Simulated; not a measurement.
# NbN: single-point calculation

- system: NbN (2 atoms in the cell)
- method: DFT, PBE, plane waves, PAW, no spin polarisation

The structure derives from an entry of the Crystallography Open Database.

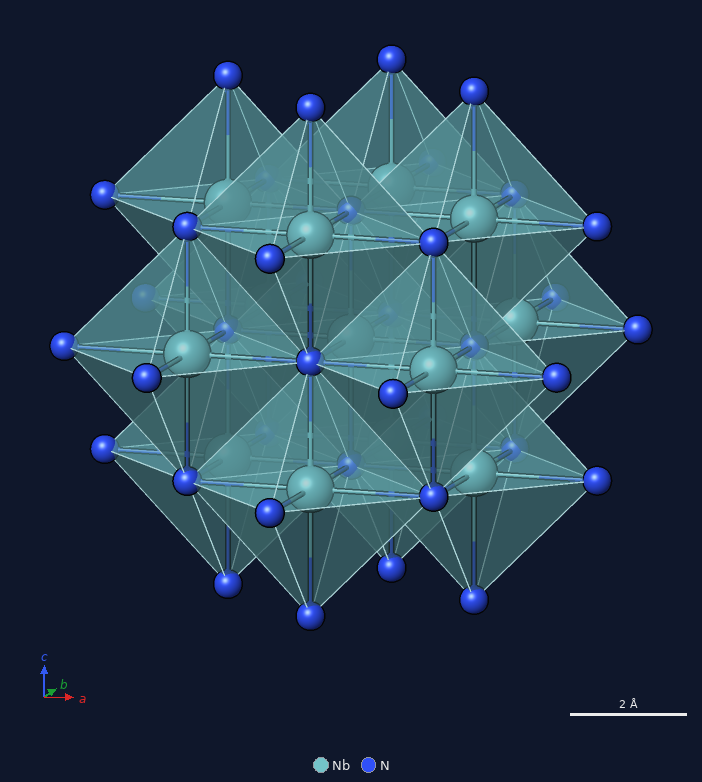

The structure (polyhedral view of the cell 4 times as large as that of the calculation, set on its symmetry axes, seen slightly off an axis; polyhedra are completed across the faces of the cell).

**The input**
```yaml
crystal:
  lattice:
    - [0.0, 2.2348245607, 2.2348245607]
    - [2.2348245607, 0.0, 2.2348245607]
    - [2.2348245607, 2.2348245607, 0.0]
  atoms:
    - { symbol: Nb, position: [0.5, 0.5, 0.5] }
    - { symbol: "N", position: [0.0, 0.0, 0.0] }
basis:
  ecutwfc: 420
kpoints:
  mp_grid: { grid: [6, 6, 6] }
hamiltonian:
  xc: pbe
scf:
  occupations: { method: fermi_dirac, width: 0.15 }
output:
  forces: true
  stress: true
  eigenvalues: true
  write_density: true
  write_potential: true
  elf: true
  volumetric_format: npy
```

Run on 1 thread of Intel Xeon (Granite Rapids), 64 GiB of memory available, shared host.

Launched with:
```bash
dft run input.yaml --threads 1 --pin off --max-ram 2560MiB --backend cpu --events-out ev --progress --plain --runs-dir out
```

**Log**
```
Engine: dft, x86_64-unknown-linux-gnu
Pseudopotentials: kind: paw
Pseudopotential: Nb, paw, valence charge 13, recommended cutoff 420 eV (normal), Nb.paw
Pseudopotential: N, paw, valence charge 5, recommended cutoff 420 eV (normal), N.paw
Functional definition: PBE
  parameter kappa = 0.804
  parameter beta = 0.06672455060314922
  exchange = pbe_x(kappa = kappa, mu = beta*pi^2/3)
  correlation = pbe_c(beta = beta)
Crystal: 2 atoms, lattice volume = 22.323 Å³
Basis set: ecut = 420 eV, 411 PW (Γ), exchange–correlation on 48×48×48 points (8 copies of the dense FFT grid, shifted against one another)
Bands: 13, of which v1, the nominal top of the filled ones, is band 9 counted from 1 (8 counted from 0)
Symmetry: 48 space group operations
Space group: Fm-3m (ITA 225), of the structure as read, at distance tolerance 2.8e-5 Å
k-points: 16 of 216
Non-local potential: Nb, projectors of the file, l = 0: 3, l = 1: 2, l = 2: 2, l = 3: 1
Non-local potential: N, projectors of the file, l = 0: 2, l = 1: 2, l = 2: 1
PAW form: soft (Blöchl's): semilocal exchange-correlation on the pseudo side does not see the compensation charge
PAW one-centre angular grid: Nb, 590 points (default); XC on 64 Gauss nodes
PAW one-centre angular grid: N, 110 points (default); XC on 64 Gauss nodes
Initial density: superposition of atomic densities (neutral atoms: chi_scale 0, normalization atom), corrected by the library's trained network
Initial wavefunctions: pseudopotential atomic-orbital guess
Functional: x = pbe(κ = 0.804, μ = 0.2195149727645171), c = pbe(β = 0.06672455060314922)
SCF iter   1: F=—  HF=-4938.185277 eV  |F-HF|=—  |Δ(HF+E_count)|=         —  Δρ=2.31e-3  dr2=8.13e-4  ethr=1.77e-3  ⟨swp⟩=5.2  Hψ=2392  notcnv=0
automatic band count: the SCF goes on with 17 bands, as 13 were too few: the levels above may hold too much charge
preconditioner: auto → none  [metal: Δε(μ)=0.117 eV  Ē_g=14.439 eV  σ=0.150 eV  W_gap=0.19  n_scr=8 (ndim 8)  ℏωp=24.9 eV  f_vac=0.000  D(μ)=1.27/eV (n_scr^D=14)  sad-step TF]
SCF iter   2: F=—  HF=-4938.185227 eV  |F-HF|=—  |Δ(HF+E_count)|=   5.08e-5  Δρ=1.42e-3  dr2=3.44e-4  ethr=4.52e-6  ⟨swp⟩=2.0  Hψ=464  notcnv=0
SCF iter   3: F=—  HF=-4938.185272 eV  |F-HF|=—  |Δ(HF+E_count)|=   4.57e-5  Δρ=2.89e-4  dr2=1.87e-5  ethr=1.91e-6  ⟨swp⟩=1.8  Hψ=334  notcnv=0
SCF iter   4: F=—  HF=-4938.185265 eV  |F-HF|=—  |Δ(HF+E_count)|=   7.16e-6  Δρ=6.17e-5  dr2=3.19e-7  ethr=1.04e-7  ⟨swp⟩=2.3  Hψ=393  notcnv=0
iter 5 did not close the SCF: its close was put off for the readings that it lacked (scf_convergence_deferred on its scf_iter line)
SCF iter   5: F=-4938.185266 eV  HF=-4938.185266 eV  |F-HF|=3.04e-9  |Δ(HF+E_count)|=   5.09e-7  Δρ=1.34e-5  dr2=2.05e-8  ethr=1.77e-9  ⟨swp⟩=2.3  Hψ=417  notcnv=0
SCF iter   6: F=-4938.185266 eV  HF=-4938.185266 eV  |F-HF|=1.11e-9  |Δ(HF+E_count)|=   5.89e-9  Δρ=3.40e-6  dr2=1.53e-9  ethr=1.14e-10  ⟨swp⟩=5.5  Hψ=1327  notcnv=0
SCF 1 converged in 6 iterations: F = -4938.185266 eV  dr2 = 1.53e-9
  greatest PAW one-centre occupation: 0.998 electrons in one spin orbital (limit 2), on the Nb atom at site 0 (counted from 0), in its partial waves of l = 0
```

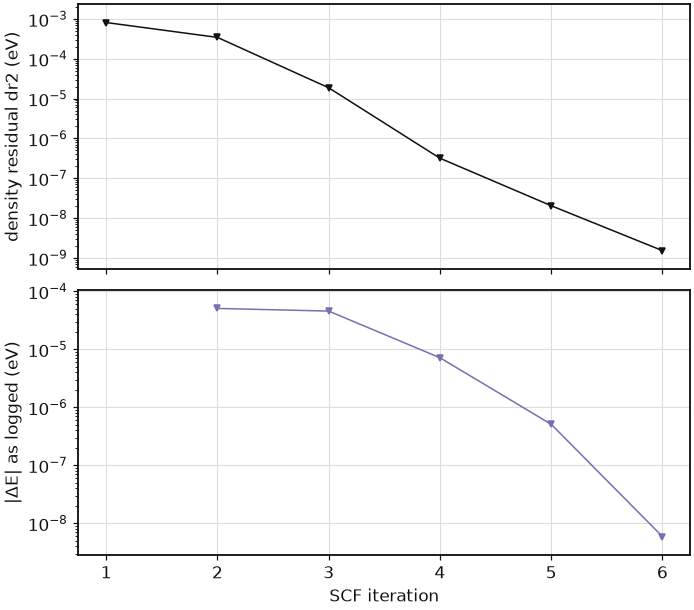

Convergence of the self-consistent field: density residual dr2 and size of the energy change against the SCF iteration. The residual falls at every step.

```
SCF converged after 6 iterations
Free energy (F): -4938.185266 eV
Harris-Foulkes:  -4938.185266 eV  (|F-HF|=1.11e-9)
Internal energy: -4938.090740 eV  (E = F + TS)
E sigma→0 (E₀):  -4938.138003 eV
Entropy (-TS):   -0.094525 eV (-47.263 meV/atom)
Fermi energy:    19.459526 eV
--- Per-component energies (eV) ---
  E_band       = -28.422736
  E_kinetic    = 525.094596
  E_local      = -758.147371  (includes V_loc(G=0)·N_el)
  E_nonlocal   = 163.650478
  E_hartree    = 228.253891
  E_xc         = -236.152083
  E_vxc        = -290.160556  (∫ρ·V_xc dr)
  E_paw        = -3199.822711  (= ΣΔE_a)
  E_vpaw       = -125.366822  (= ΣTr[D̂ρ^β])
  E_aug_tail   = 0.000099  (compensation charges beyond the density's cutoff)
  E_ewald      = -1660.967639
  E_smearing   = -0.094525  (= −TS)
  E_closure    = 0.000000  (closes the sum)
  Σ components = -4938.185266   (vs F -4938.185266, Δ=0.00e0)
--- Forces (eV/Å), atoms counted from 1 ---
  atom   1  Nb     0.00000000     0.00000000     0.00000000
  atom   2  N     -0.00000000     0.00000000    -0.00000000
  max |Σ_I F_I| component: 1.72e-29 eV/Å
--- Stress (GPa, compression-positive) ---
       -8.387773       0.000000       0.000000
       -0.000000      -8.387773       0.000000
        0.000000       0.000000      -8.387773
  P = ⅓ Tr σ = -8.3878 GPa (-83.878 kbar)
--- Band table (eV; the first three rows and the last of 16) ---
  k-point 0: bands = ["-36.9671", "-12.6788", "-12.6788", "-12.6788", "2.1815", "16.2783", "16.2783", "16.2783", "17.5698", "17.5698", "17.5698", "19.3079", "19.3079", "22.2318", "28.8467", "41.2454", "41.2454"]
  k-point 1: bands = ["-36.9403", "-12.9102", "-12.6987", "-12.6987", "2.6953", "14.2387", "14.7784", "14.7784", "18.2921", "18.2921", "18.4153", "21.2948", "21.2948", "23.6091", "30.2877", "37.8404", "38.5093"]
  k-point 2: bands = ["-36.8864", "-13.3470", "-12.7381", "-12.7381", "3.8174", "11.7847", "13.2783", "13.2783", "19.7440", "19.8036", "19.8036", "24.2367", "24.2367", "24.9501", "31.2991", "33.9143", "33.9143"]
  k-point 15: bands = ["-36.8240", "-13.2975", "-13.0756", "-12.9859", "3.3219", "13.5976", "13.6500", "13.7916", "17.8115", "20.7575", "22.0123", "22.3141", "23.5170", "29.5225", "29.7146", "32.4413", "35.1127"]
```

**Key numbers**

| quantity | value |
| --- | --- |
| outcome | converged |
| space group (tolerance 0.01 Å) | Fm-3m (225) |
| electrons treated | 18 |
| free energy | −4938.1853 eV |
| Fermi energy | 19.460 eV |
| gap on the k-point mesh | none (metallic) |
| pressure | −8.39 GPa |
| largest force (length of the vector) | under 0.001 eV/Å |
| wall time | 0.57 s |
| peak memory | 0.33 GiB |

**Remarks**

Settings chosen away from the usual ones: volume x 1.03. These settings are looser than, or depart from, a standard set-up, so the numbers are not reference values for this system. Results for this metal are sensitive to the k-point mesh.
